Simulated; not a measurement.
# Band gap of B2O3 (P3_121) from density functionals to GW, part 2 of 2

What gap does each level of theory give for B2O3 (P3_121), and in what time?

Density functionals, hybrids and G0W0, plane waves, PAW. Known limits of the many-body steps: finite bands, screening cutoff and k mesh; no spin-orbit coupling in G0W0.

So far. Step 5 (PBE0 on the 6×6×2 mesh): Over mesh and listed points the gap is 9.305 eV, from k = (0.233, 0.233, 0.500) to k = (0.000, 0.000, 0.500). The least direct gap found is 9.546 eV, at k = (0.000, 0.000, 0.500). On the 6×6×2 mesh alone the same run gives 9.313 eV, so that mesh misses an edge of PBE0: 9.313 − 9.305 = +0.008 eV. PBE0 against HSE06: 9.305 − 8.517 = +0.788 eV, with the same mesh, files and cutoff, and both edges at the same k points.

In doubt: masses and optical values from hybrid runs of this build are listed as unsure (steps 7, 8), which bears on the screening that GW takes from such a start.

## 7. G0W0@HSE06, 6×6×2 mesh, 346 empty bands, screening to 108 eV, PAW set soft_1 files

This step: G0W0 on HSE06, plane waves, PAW; PAW set soft_1.

input.yaml reads:

```yaml
crystal:
  lattice:
    - [4.3358, 0.0, 0.0]
    - [-2.1679, 3.7549129457, 0.0]
    - [0.0, 0.0, 8.3397]
  atoms:
    - { symbol: B, position: [0.3954, 0.2299, 0.2244] }
    - { symbol: B, position: [0.7701, 0.1655, 0.5577333333] }
    - { symbol: B, position: [0.8345, 0.6046, 0.8910666667] }
    - { symbol: B, position: [0.2299, 0.3954, 0.7756] }
    - { symbol: B, position: [0.1655, 0.7701, 0.4422666667] }
    - { symbol: B, position: [0.6046, 0.8345, 0.1089333333] }
    - { symbol: O, position: [0.6009, 0.1477, 0.1282] }
    - { symbol: O, position: [0.8523, 0.4532, 0.4615333333] }
    - { symbol: O, position: [0.5468, 0.3991, 0.7948666667] }
    - { symbol: O, position: [0.1477, 0.6009, 0.8718] }
    - { symbol: O, position: [0.4532, 0.8523, 0.5384666667] }
    - { symbol: O, position: [0.3991, 0.5468, 0.2051333333] }
    - { symbol: O, position: [0.1607, 0.0, 0.3333333333] }
    - { symbol: O, position: [0.0, 0.1607, 0.6666666667] }
    - { symbol: O, position: [0.8393, 0.8393, 0.0] }
kpoints:
  mp_grid: { grid: [6, 6, 2] }
hamiltonian:
  xc: hse06
  pseudopotentials: { kind: paw, paw: { folder: soft_1 } }
scf:
  occupations: { method: fixed }
gw:
  n_empty_bands: 346
  ecut_chi: 108
  qp_bands: [v4, c4]
  qp_kpoints: band_edges
  screening: { model: contour_deformation }
```

Launch:

```console
dft run input.yaml --threads 3 --pin off --max-ram 92160MiB --backend cuda --events-out ev --progress --plain --runs-dir out --devices 1 --max-vram 13GiB
```

Numbers of over 12 decimals in the logs are rounded to 6 here.

The program printed:

```text
GPUs: using 1 of 1 available (devices: 1).
[...]
GPU FFT provider: cuFFT
GPU libraries: cuBLAS 13.8.2, cuFFT 12.4.0, cuSOLVER 12.3.4
Crystal: 15 atoms, lattice volume = 135.775 Å³
Basis set: ecut = 420 eV, 2685 PW (Γ)
Bands: 51, of which v1, the nominal top of the filled ones, is band 36 counted from 1 (35 counted from 0)
Symmetry: 6 space group operations
[...]
k-points: 14 of 72 (time reversal used)
[...]
0    39     10.2007    -7.0231    -3.9556   -12.1256  0.8643    11.3539    11.3476  root
     0    40     10.7913    -7.1558    -3.5956   -11.5022  0.8798    11.5445    11.5421  root
[...]
13    37     10.5911    -7.0862    -3.9819   -12.2337  0.8623    11.7637    11.7568  root
    13    38     11.6223    -7.5175    -4.1929   -12.9810  0.8549    12.9021    12.8929  root
    13    39     11.6223    -7.5175    -4.1929   -12.9810  0.8549    12.9021    12.8929  root
    13    40     12.7752    -8.4246    -4.1285   -13.8821  0.8501    14.1151    14.1041  root
[key lines of the parts left out:]
Free energy (F): -6055.337333 eV
Fermi energy:    1.307344 eV
```

It took 86 s on 1 × NVIDIA H100 80GB HBM3 (shared by 6 runs) with 3 threads of AMD EPYC 7R13 (Zen 3), shared host; peak memory 2.4 GiB.

This step gave:

* bands summed: 382
* RPA ε∞ on this mesh (eigenvalues): 2.358, 2.413, 2.413
* plane waves in the screening matrix: 339
* G0W0 gap over the corrected points: 10.25 eV
* k of the valence top: 0.1667, 0.3333, -0.5
* k of the conduction bottom: 0, 0, -0.5
* starting gap on the mesh: 8.525 eV
* Z at the valence top: 0.8288
* Z at the conduction bottom: 0.8650
* least direct G0W0 gap over the corrected points: 10.53 eV

Over all 14 irreducible mesh points the G0W0 gap is 10.251 eV, from k = (0.167, 0.333, -0.500) to k = (0.000, 0.000, -0.500). The HSE06 gap of this run on the mesh is 8.525 eV. The two states that bound the G0W0 gap lie that far apart at the start, so the correction of the gap is 10.251 − 8.525 = +1.726 eV. G0W0@HSE06 against G0W0@LDA with 382 bands (a further run, in the table below): 10.251 − 9.328 = +0.923 eV, with the same mesh, files and cutoffs, and both edges at the same k points.

## 8. G0W0@PBE0, 6×6×2 mesh, 346 empty bands, screening to 108 eV, PAW set soft_1 files

This step: G0W0 on PBE0, plane waves, PAW; PAW set soft_1.

input.yaml: that of step 7 with these lines changed.

```diff
@@ -24,3 +24,3 @@
 hamiltonian:
-  xc: hse06
+  xc: pbe0
   pseudopotentials: { kind: paw, paw: { folder: soft_1 } }
```

The program printed:

```text
GPUs: using 1 of 1 available (devices: 1).
[...]
GPU FFT provider: cuFFT
GPU libraries: cuBLAS 13.8.2, cuFFT 12.4.0, cuSOLVER 12.3.4
Crystal: 15 atoms, lattice volume = 135.775 Å³
Basis set: ecut = 420 eV, 2685 PW (Γ)
Bands: 51, of which v1, the nominal top of the filled ones, is band 36 counted from 1 (35 counted from 0)
Symmetry: 6 space group operations
[...]
k-points: 14 of 72 (time reversal used)
[...]
0    39     10.5833    -7.0055    -3.8518   -11.7241  0.8709    11.4533    11.4502  root
     0    40     11.1438    -7.1514    -3.5022   -11.1423  0.8854    11.6333    11.6325  root
[...]
13    37     10.9755    -7.0690    -3.8748   -11.8303  0.8691    11.8654    11.8620  root
    13    38     12.0145    -7.5060    -4.0751   -12.5762  0.8622    13.0145    13.0096  root
    13    39     12.0145    -7.5060    -4.0751   -12.5762  0.8622    13.0145    13.0096  root
    13    40     13.1656    -8.4152    -4.0022   -13.4764  0.8579    14.2305    14.2245  root
[key lines of the parts left out:]
Free energy (F): -6056.385525 eV
Fermi energy:    0.901125 eV
```

It took 78 s on 1 × NVIDIA H100 80GB HBM3 (shared by 6 runs) with 3 threads; peak memory 2.4 GiB.

Numbers from this step:

* bands summed: 382
* RPA ε∞ on this mesh (eigenvalues): 2.293, 2.345, 2.345
* plane waves in the screening matrix: 339
* G0W0 gap over the corrected points: 10.48 eV
* k of the valence top: 0.1667, 0.3333, -0.5
* k of the conduction bottom: 0, 0, -0.5
* starting gap on the mesh: 9.313 eV
* Z at the valence top: 0.8367
* Z at the conduction bottom: 0.8716
* least direct G0W0 gap over the corrected points: 10.76 eV

Over all 14 irreducible mesh points the G0W0 gap is 10.477 eV, from k = (0.167, 0.333, -0.500) to k = (0.000, 0.000, -0.500). The PBE0 gap of this run on the mesh is 9.313 eV. The two states that bound the G0W0 gap lie that far apart at the start, so the correction of the gap is 10.477 − 9.313 = +1.164 eV. G0W0@PBE0 against G0W0@HSE06 with 382 bands: 10.477 − 10.251 = +0.226 eV, with the same mesh, files and cutoffs, and both edges at the same k points.

## 9. All levels together

Each gap is the least one over the points named; times are wall times on shared hosts, not benchmarks. A G0W0 time includes the run's own self-consistent start. Runs with listed points see these and the mesh alone, so an edge that moves elsewhere is missed. Rows marked * are further runs, not shown as steps, whose inputs differ from the G0W0 step on the same start in the columns given; solver thresholds can differ too. Symmetry makes (0.000, 0.000, 0.500) and (0.000, 0.000, -0.500) one point.

```
     level   mesh       files, cutoff  bands summed, screening                          points  gap (eV)             valence top       conduction bottom  least direct gap (eV)  time
       LDA  6×6×4  soft_1 PAW, 420 eV                        -                   mesh and path     6.322   (0.233, 0.233, 0.500)   (0.000, 0.000, 0.450)                  6.554  12 s
    r2SCAN  6×6×4  soft_1 PAW, 500 eV                        -          mesh and listed points     7.402   (0.233, 0.233, 0.500)   (0.000, 0.000, 0.500)                  7.635  10 s
     HSE06  6×6×2  soft_1 PAW, 420 eV                        -          mesh and listed points     8.517   (0.233, 0.233, 0.500)   (0.000, 0.000, 0.500)                  8.756  50 s
      PBE0  6×6×2  soft_1 PAW, 420 eV                        -          mesh and listed points     9.305   (0.233, 0.233, 0.500)   (0.000, 0.000, 0.500)                  9.546  48 s
 G0W0@LDA*  6×6×2  soft_1 PAW, 420 eV               158, 54 eV  all 14 irreducible mesh points     9.518  (0.167, 0.333, -0.500)  (0.000, 0.000, -0.500)                  9.802  13 s
 G0W0@LDA*  6×6×2  soft_1 PAW, 420 eV              382, 108 eV  all 14 irreducible mesh points     9.328  (0.167, 0.333, -0.500)  (0.000, 0.000, -0.500)                  9.599  25 s
  G0W0@LDA  6×6×2  soft_1 PAW, 420 eV              780, 180 eV  all 14 irreducible mesh points     9.432  (0.167, 0.333, -0.500)  (0.000, 0.000, -0.500)                  9.694  87 s
G0W0@HSE06  6×6×2  soft_1 PAW, 420 eV              382, 108 eV  all 14 irreducible mesh points    10.251  (0.167, 0.333, -0.500)  (0.000, 0.000, -0.500)                 10.531  86 s
 G0W0@PBE0  6×6×2  soft_1 PAW, 420 eV              382, 108 eV  all 14 irreducible mesh points    10.477  (0.167, 0.333, -0.500)  (0.000, 0.000, -0.500)                 10.760  78 s
```

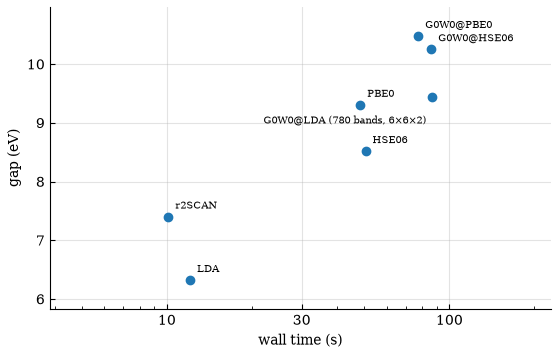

Gap against wall time for the runs shown as steps.

## 10. Outcome

```
LDA, over mesh and path                                          : 6.322 eV
r2SCAN, over mesh and listed points                              : 7.402 eV
HSE06, over mesh and listed points                               : 8.517 eV
PBE0, over mesh and listed points                                : 9.305 eV
G0W0@LDA (780 bands, 6×6×2), over all 14 irreducible mesh points : 9.432 eV
G0W0@HSE06, over all 14 irreducible mesh points                  : 10.251 eV
G0W0@PBE0, over all 14 irreducible mesh points                   : 10.477 eV
known limits                                                     : finite bands, screening cutoff and k mesh; no spin-orbit coupling in G0W0
```

In words: The rows run from 6.322 eV (LDA) to 10.477 eV (G0W0@PBE0). They differ in mesh, plane-wave cutoff, bands and screening cutoff of G0W0 and the points over which the gap was sought as well as in level, so only pairs that share these are like for like. PBE0 against HSE06: 9.305 − 8.517 = +0.788 eV, with the same mesh, files and cutoff, and both edges at the same k points. G0W0@HSE06 against G0W0@LDA with 382 bands: 10.251 − 9.328 = +0.923 eV, with the same mesh, files and cutoffs, and both edges at the same k points. G0W0@PBE0 against G0W0@HSE06 with 382 bands: 10.477 − 10.251 = +0.226 eV, with the same mesh, files and cutoffs, and both edges at the same k points. G0W0@LDA (780 bands, 6×6×2) moves the gap of its own start on the mesh by 9.432 − 6.330 = +3.102 eV, between the same two levels. Over mesh and path, LDA puts the valence top at k = (0.233, 0.233, 0.500) and conduction bottom at k = (0.000, 0.000, 0.450), where no G0W0 correction was computed. The G0W0 gap over the whole zone is therefore not known from this run; at its settings it can only be equal to or under the 9.432 eV found, and no correction is carried over from another point. For the start itself the gap is 6.322 eV over mesh and path and 6.330 eV on the mesh of the G0W0 run, in runs that differ in mesh (6×6×4 and 6×6×2). G0W0@HSE06 moves the gap of its own start on the mesh by 10.251 − 8.525 = +1.726 eV, between the same two levels. Over mesh and listed points, HSE06 puts the valence top at k = (0.233, 0.233, 0.500), where no G0W0 correction was computed. The G0W0 gap over the whole zone is therefore not known from this run; at its settings it can only be equal to or under the 10.251 eV found, and no correction is carried over from another point. For the start itself the gap is 8.517 eV over mesh and listed points and 8.525 eV on the mesh of the G0W0 run. G0W0@PBE0 moves the gap of its own start on the mesh by 10.477 − 9.313 = +1.164 eV, between the same two levels. Over mesh and listed points, PBE0 puts the valence top at k = (0.233, 0.233, 0.500), where no G0W0 correction was computed. The G0W0 gap over the whole zone is therefore not known from this run; at its settings it can only be equal to or under the 10.477 eV found, and no correction is carried over from another point. For the start itself the gap is 9.305 eV over mesh and listed points and 9.313 eV on the mesh of the G0W0 run. For G0W0@LDA: from 158 bands and 54 eV to 780 bands and 180 eV the gap moves by 9.432 − 9.518 = −0.086 eV (rung by rung 9.518, 9.328, 9.432 eV); bands and screening cutoff rise together, so their parts are not told apart. The gap turns back along the series (9.518, 9.328, 9.432 eV), so no line is drawn and the limit is not known. The other G0W0 rows are shown at one basis each (382 bands), so their distance from the limit is not known here. The G0W0 runs are scalar-relativistic. No pair of G0W0 runs that differ in the mesh alone is shown (6×6×2 is a supercell whose nearest images lie 17 Å apart), so the error from the mesh is not known here. G0W0@LDA runs of this series with other atomic data on the same mesh, not shown as steps, give 9.324 eV (hard PAW, 930 eV, 382 bands, screening to 108 eV; the table's row with the same empty bands and screening cutoff has 9.328 eV); where bands and cutoffs differ too, the part of the files is not isolated.

[Paths, hosts, dates, memory and timing lines, banners, echoed tables and standing remarks are left out of the program output.]

[Logs are printed without paths, hosts, clocks, repeated set-up lines and the standing remarks that a program may print on its own settings, such as how far it seeks lower states.]

[Runs of the session that timed out or met a known fault of the program may be left out.]

[Cells called generated may have been cut or substituted from an entry of the Crystallography Open Database or the Materials Project.]

[Hosts, paths, dates, database ids (printed as entryN), source tags and the programs' standing remarks are cut or masked in the printed files.]

[Where an RPA ε∞ is given, it is that of the G0W0 mesh and is not shown converged in it. Names of k-points follow the symmetry that the program found, which can be lower than the space group named. Band edges on a path are those of the sampled points; other points can move an edge, and change direct to indirect where valleys lie close.]

[Hybrid gaps are those of their k-mesh and are not shown converged in it.]
